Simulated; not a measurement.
# Si7Ge (P-43m): relaxation for a chemical potential

A reference phase for chemical potentials: Si7Ge (P-43m).

Method: plane-wave PAW DFT, PBEsol; relaxation of a reference phase for chemical potentials; PAW set soft_1.

## Step 1: The structure

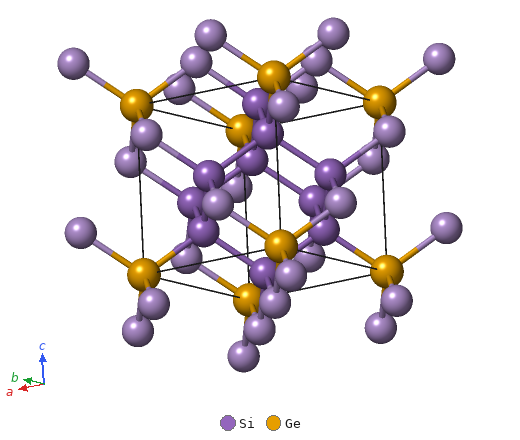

The cell as given, from a free direction (silicon purple, germanium orange). Some periodic images of atoms are drawn too.

## Step 2: Reference phase

Lattice and positions are set free, within the symmetry that the program keeps.

File pbesol/input.yaml:

```yaml
crystal:
  lattice:
    - [5.4653951, 0.0, 0.0]
    - [0.0, 5.4653951, 0.0]
    - [0.0, 0.0, 5.4653951]
  atoms:
    - { symbol: Si, position: [0.25261521, 0.25261521, 0.25261521] }
    - { symbol: Si, position: [0.0, 0.5, 0.5] }
    - { symbol: Si, position: [0.5, 0.5, 0.0] }
    - { symbol: Si, position: [0.5, 0.0, 0.5] }
    - { symbol: Si, position: [0.74738479, 0.25261521, 0.74738479] }
    - { symbol: Si, position: [0.74738479, 0.74738479, 0.25261521] }
    - { symbol: Si, position: [0.25261521, 0.74738479, 0.74738479] }
    - { symbol: Ge, position: [0.0, 0.0, 0.0] }
basis:
  ecutwfc: 420
  xc_grid: 2
hamiltonian:
  xc: pbesol
  pseudopotentials: { kind: paw, paw: { folder: soft_1 }, xc_functional: pbe }
kpoints:
  mp_grid: { grid: [5, 5, 5] }
scf:
  occupations: { method: fermi_dirac, width: 0.01 }
  max_iter: 150
output:
  forces: true
  stress: true
relax:
  f_tol: 0.01
  max_steps: 60
  cell: {}
checkpoint:
  write: "../pbesol.run"
  compress: false
  write_wavefunctions: false
  write_every: 100000
```

Run with:

```
dft run input.yaml --threads 4 --pin off --max-ram 6594MiB --backend cpu --events-out ev --progress --plain --runs-dir out
```

Numbers of over 12 decimals in the logs are rounded to 6 here.

The log of the run:

```text
[... repeated set-up lines and file paths are left out, and long positions are rounded to six places ...]
Engine: dft, x86_64-unknown-linux-gnu
Pseudopotentials: kind: paw
Pseudopotential: Si, paw, valence charge 4, recommended cutoff 420 eV (normal), soft_1/Si.paw
Pseudopotential: Ge, paw, valence charge 14, recommended cutoff 420 eV (normal), soft_1/Ge.paw
Functional definition: PBEsol
  exchange = pbesol_x
  correlation = pbesol_c
Crystal: 8 atoms, lattice volume = 163.254 Å³
Basis set: ecut = 420 eV, 3191 PW (Γ), exchange–correlation on 80×80×80 points (8 copies of the dense FFT grid, shifted against one another)
Bands: 29, of which v1, the nominal top of the filled ones, is band 21 counted from 1 (20 counted from 0)
Symmetry: 24 space group operations
Space group: P-43m (ITA 215), of the structure as read, at distance tolerance 5.5e-5 Å
k-points: 10 of 125 (time reversal used)
Non-local potential: Si, projectors of the file, l = 0: 2, l = 1: 2, l = 2: 1
Non-local potential: Ge, projectors of the file, l = 0: 2, l = 1: 2, l = 2: 3, l = 3: 1
PAW form: soft (Blöchl's): semilocal exchange-correlation on the pseudo side does not see the compensation charge
PAW frozen core: Si, regenerated for the run's functional, and the local potential with it (the file was generated under x = pbe(κ = 0.804, μ = 0.219515), c = pbe(β = 0.066725))
PAW frozen core: Ge, regenerated for the run's functional, and the local potential with it (the file was generated under x = pbe(κ = 0.804, μ = 0.219515), c = pbe(β = 0.066725))
PAW one-centre angular grid: Si, 110 points (default); XC on 64 Gauss nodes
PAW one-centre angular grid: Ge, 590 points (default); XC on 64 Gauss nodes
Initial density: superposition of atomic densities (chi_scale 0.1, normalization cell, long waves kept (reshape's long-wave potential 0.01 eV rms))
Initial wavefunctions: pseudopotential atomic-orbital guess
Functional: x = pbesol(κ = 0.804, μ = 0.123457), c = pbesol(β = 0.046)
SCF iter   1: F=—  HF=-8604.721595 eV  |F-HF|=—  |Δ(HF+E_count)|=         —  Δρ=4.46e-2  dr2=2.91e0  ethr=3.10e-3  ⟨swp⟩=7.9  Hψ=1602  notcnv=0
preconditioner: auto → Resta (q_TF=auto, 2.176 Å⁻¹)  ε∞=5.2  [insulator: Δε(μ)=0.595 eV  Ē_g=8.032 eV  σ=0.010 eV  W_gap=1.00  n_scr=26 (ndim 8)  ℏωp=16.4 eV  f_vac=0.000  D(μ)=0.00/eV (n_scr^D=0)  ε∞_Penn≈5.2]
SCF iter   2: F=—  HF=-8604.178551 eV  |F-HF|=—  |Δ(HF+E_count)|=   5.43e-1  Δρ=2.56e-2  dr2=9.95e-1  ethr=3.10e-3  ⟨swp⟩=2.0  Hψ=423  notcnv=0  defer=23
SCF iter   3: F=—  HF=-8603.927494 eV  |F-HF|=—  |Δ(HF+E_count)|=   2.51e-1  Δρ=2.76e-3  dr2=1.24e-2  ethr=2.37e-3  ⟨swp⟩=2.9  Hψ=505  notcnv=0  defer=24
SCF iter   4: F=—  HF=-8603.916931 eV  |F-HF|=—  |Δ(HF+E_count)|=   1.06e-2  Δρ=1.61e-3  dr2=4.67e-3  ethr=2.95e-5  ⟨swp⟩=2.8  Hψ=554  notcnv=0  defer=26
SCF iter   5: F=—  HF=-8603.919210 eV  |F-HF|=—  |Δ(HF+E_count)|=   2.28e-3  Δρ=3.93e-4  dr2=3.52e-4  ethr=1.11e-5  ⟨swp⟩=3.0  Hψ=515  notcnv=0  defer=26
SCF iter   6: F=—  HF=-8603.919533 eV  |F-HF|=—  |Δ(HF+E_count)|=   3.23e-4  Δρ=5.86e-5  dr2=5.70e-6  ethr=8.38e-7  ⟨swp⟩=2.0  Hψ=475  notcnv=0  defer=26
SCF iter   7: F=—  HF=-8603.919595 eV  |F-HF|=—  |Δ(HF+E_count)|=   6.23e-5  Δρ=6.56e-6  dr2=4.31e-8  ethr=2.38e-10  ⟨swp⟩=4.0  Hψ=1253  notcnv=0
SCF iter   8: F=-8603.919595 eV  HF=-8603.919595 eV  |F-HF|=5.77e-10  |Δ(HF+E_count)|=   1.37e-7  Δρ=9.18e-7  dr2=1.12e-9  ethr=1.03e-10  ⟨swp⟩=2.2  Hψ=935  notcnv=0
SCF 1 converged in 8 iterations: F = -8603.919595 eV  dr2 = 1.12e-9
  greatest PAW one-centre occupation: 0.998 electrons in one spin orbital (limit 2), on the Ge atom at site 7 (counted from 0), in its partial waves of l = 2
relax step   1: F+E_penalty+E_count = -8603.91959511 eV  Δ(F+E_penalty+E_count) = +0.000e0 eV  max|allowed force component| = 1.664e-3 eV/Å  Δτ_max = 0.0000 Å  P = -0.318 GPa  Ω = 163.254 Å³  (8 SCF iters, dr2 threshold 1.00e-7 eV, accepted)
[... the SCF cycles and remarks between the steps are left out from here to the last step ...]
relax step   2: F+E_penalty+E_count = -8603.92016880 eV  Δ(F+E_penalty+E_count) = -5.737e-4 eV  max|allowed force component| = 1.089e-3 eV/Å  Δτ_max = 0.0003 Å  P = -0.060 GPa  Ω = 162.787 Å³  energy of the carried Pulay correction = +2.042e-5 eV  (4 SCF iters, dr2 threshold 2.53e-7 eV, accepted)
relax step   3: F+E_penalty+E_count = -8603.92019427 eV  Δ(F+E_penalty+E_count) = -2.547e-5 eV  max|allowed force component| = 3.580e-4 eV/Å  Δτ_max = 0.0001 Å  P = +0.001 GPa  Ω = 162.678 Å³  energy of the carried Pulay correction = +2.518e-5 eV  (4 SCF iters, dr2 threshold 9.04e-9 eV, accepted)
Initial wavefunctions: pseudopotential atomic-orbital guess (no wavefunctions were taken with the density)
iter 1 solved again at ethr=3.17e-7 eV; its pass at ethr=3.10e-3 eV (dr2=1.33e-4 eV) is discarded
SCF iter   1: F=—  HF=-8603.920110 eV  |F-HF|=—  |Δ(HF+E_count)|=         —  Δρ=2.91e-6  dr2=1.12e-8  ethr=3.17e-7  ⟨swp⟩=3.7  Hψ=2438  notcnv=0
eigensolver tolerance schedule: the retry pair's looser diagonalisation over-reported the residual by 11888.02 of it (diagonalisation noise at an unbounded share of the residual, at the tolerance the schedule requests for it); [...]
SCF iter   2: F=—  HF=-8603.920158 eV  |F-HF|=—  |Δ(HF+E_count)|=   4.78e-5  Δρ=1.75e-6  dr2=3.98e-9  ethr=2.67e-11  ⟨swp⟩=3.8  Hψ=683  notcnv=0
SCF iter   3: F=—  HF=-8603.920158 eV  |F-HF|=—  |Δ(HF+E_count)|=   3.17e-9  Δρ=7.34e-7  dr2=9.70e-10  ethr=9.48e-12  ⟨swp⟩=1.9  Hψ=421  notcnv=0
SCF iter   4: F=-8603.920158 eV  HF=-8603.920158 eV  |F-HF|=3.09e-11  |Δ(HF+E_count)|=  9.13e-10  Δρ=2.66e-7  dr2=7.40e-11  ethr=1.00e-12  ⟨swp⟩=3.9  Hψ=1116  notcnv=0
SCF 4 converged in 4 iterations: F = -8603.920158 eV  dr2 = 7.40e-11
relax step   4: F+E_penalty+E_count = -8603.92015791 eV  Δ(F+E_penalty+E_count) = +3.636e-5 eV  max|allowed force component| = 3.529e-4 eV/Å  Δτ_max = 0.0000 Å  P = +0.001 GPa  Ω = 162.678 Å³  stress off target by 6.40e-4 GPa  SCF on the basis re-selected at this cell (its energy is not comparable with the rows above)  (4 SCF iters)
basis re-selected at this cell: Δ(F+E_penalty+E_count) = +3.636e-5 eV, ΔP = +0.000 GPa vs the last step (what re-selecting the basis moved, of the pressure what is left beyond the Pulay correction that the steps carried, after the strain that the cell walked [...]
SCF converged after 4 iterations
Free energy (F): -8603.920158 eV
Harris-Foulkes:  -8603.920158 eV  (|F-HF|=3.09e-11)
Internal energy: -8603.920158 eV  (E = F + TS)
E sigma→0 (E₀):  -8603.920158 eV
Fermi energy:    6.624418 eV
--- Per-component energies (eV) ---
  E_band       = -134.373721
  E_kinetic    = 376.370355
  E_local      = -2977.882537  (includes V_loc(G=0)·N_el)
  E_nonlocal   = 380.211323
  E_hartree    = 1395.117831
  E_xc         = -462.107433
  E_vxc        = -399.310825  (∫ρ·V_xc dr)
  E_paw        = -5457.224104  (= ΣΔE_a)
  E_vpaw       = -303.997649  (= ΣTr[D̂ρ^β])
  E_aug_tail   = 0.000287  (compensation charges beyond the density's cutoff)
  E_ewald      = -1859.544742
  E_core_change = 1.138863  (= ΣΔE_core)
  E_smearing   = -0.000000  (= −TS)
  E_closure    = 0.000000  (closes the sum)
  Σ components = -8603.920158   (vs F -8603.920158, Δ=0.00e0)
--- Forces (eV/Å), atoms counted from 1 ---
  atom   1  Si    -0.00035291    -0.00035291    -0.00035291
  atom   2  Si    -0.00000000     0.00000000     0.00000000
  atom   3  Si     0.00000000     0.00000000     0.00000000
  atom   4  Si    -0.00000000    -0.00000000     0.00000000
  atom   5  Si     0.00035291    -0.00035291     0.00035291
  atom   6  Si     0.00035291     0.00035291    -0.00035291
  atom   7  Si    -0.00035291     0.00035291     0.00035291
  atom   8  Ge    -0.00000000     0.00000000    -0.00000000
  max |Σ_I F_I| component: 2.53e-17 eV/Å
--- Stress (GPa, compression-positive) ---
        0.000640       0.000000       0.000000
        0.000000       0.000640      -0.000000
        0.000000       0.000000       0.000640
  P = ⅓ Tr σ = 0.0006 GPa (0.006 kbar)
--- Relaxed structure (3 steps of the walk, 3 accepted, 1 SCFs on fresh bases) ---
  F+E_penalty+E_count = -8603.92015791 eV   max|allowed force component| = 3.529e-4 eV/Å   (the final SCF, on the basis selected at the relaxed cell)
  cell:  # Å, volume = 162.6781 Å³
    - [5.458958, 0, 0]
    - [0, 5.458958, 0]
    - [0, 0, 5.458958]
  atoms:
    - { symbol: Si, position: [0.252598, 0.252598, 0.252598] }
    - { symbol: Si, position: [0, 0.5, 0.5] }
    - { symbol: Si, position: [0.5, 0.5, 0] }
    - { symbol: Si, position: [0.5, 0, 0.5] }
    - { symbol: Si, position: [0.747402, 0.252598, 0.747402] }
    - { symbol: Si, position: [0.747402, 0.747402, 0.252598] }
    - { symbol: Si, position: [0.252598, 0.747402, 0.747402] }
    - { symbol: Ge, position: [0, 0, 0] }
```

It took 3.2 s on 4 threads of Intel Xeon Platinum 8375C at 2.90GHz (Ice Lake), shared host; peak memory 0.5 GiB.

Relaxation path:

| step | energy less that of the first step (eV) | largest force component (eV/Å) | pressure (GPa) | volume (Å³) |
| --- | --- | --- | --- | --- |
| 1 | 0.0000 | 0.0017 | -0.32 | 163.25 |
| 2 | -0.0006 | 0.0011 | -0.06 | 162.79 |
| 3 | -0.0006 | 0.0004 | 0.00 | 162.68 |
| 4* | -0.0006 | 0.0004 | 0.00 | 162.68 |

Relaxation steps marked * repeat the geometry before them on a plane-wave basis chosen anew for their cell, so energy and pressure can jump there.

Forces are held to the 24 operations that the run works with; a distortion that breaks them can't arise in this run.

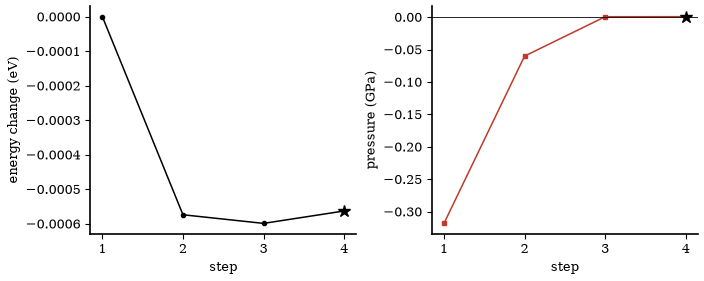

Energy and pressure along the relaxation. Stars mark steps on a basis chosen anew.

| conventional cell, symmetrised | before | after | change |
| --- | --- | --- | --- |
| a (Å) | 5.465 | 5.459 | -0.1 % |
| b (Å) | 5.465 | 5.459 | -0.1 % |
| c (Å) | 5.465 | 5.459 | -0.1 % |
| volume (Å³/atom) | 20.41 | 20.33 | -0.4 % |

Final coordinates:

```xyz
8
Lattice="5.4590 0.0000 0.0000 0.0000 5.4590 0.0000 0.0000 0.0000 5.4590" Properties=species:S:1:pos:R:3 pbc="T T T"
Si    1.3789    1.3789    1.3789
Si    0.0000    2.7295    2.7295
Si    2.7295    2.7295    0.0000
Si    2.7295    0.0000    2.7295
Si    4.0800    1.3789    4.0800
Si    4.0800    4.0800    1.3789
Si    1.3789    4.0800    4.0800
Ge    0.0000    0.0000    0.0000
```

This step gave:

```
energy per atom on the program's zero : -1075.4900 eV
```

## Step 3: Outcome

| Item | Value |
| --- | --- |
| formation energy from Si (diamond) and Ge (diamond) | 0.005 eV/atom |
| volume per atom, start and end | 20.41 and 20.33 Å³ |
| cell vectors at the end, lengths | 5.459, 5.459, 5.459 Å |

What this shows: The cell shrank by 0.4 % in volume. The energy per atom is on the program's own zero and has a meaning only in differences between runs alike.

[Logs are printed without paths, hosts, clocks, repeated set-up lines and the standing remarks that a program may print on its own settings, such as how far it seeks lower states.]

[Elemental Th, Pa, Ac and Ra were run at their measured lattice, without relaxation.]

[Hosts, paths, dates, database ids (printed as entryN), source tags and the programs' standing remarks are cut or masked in the printed files.]
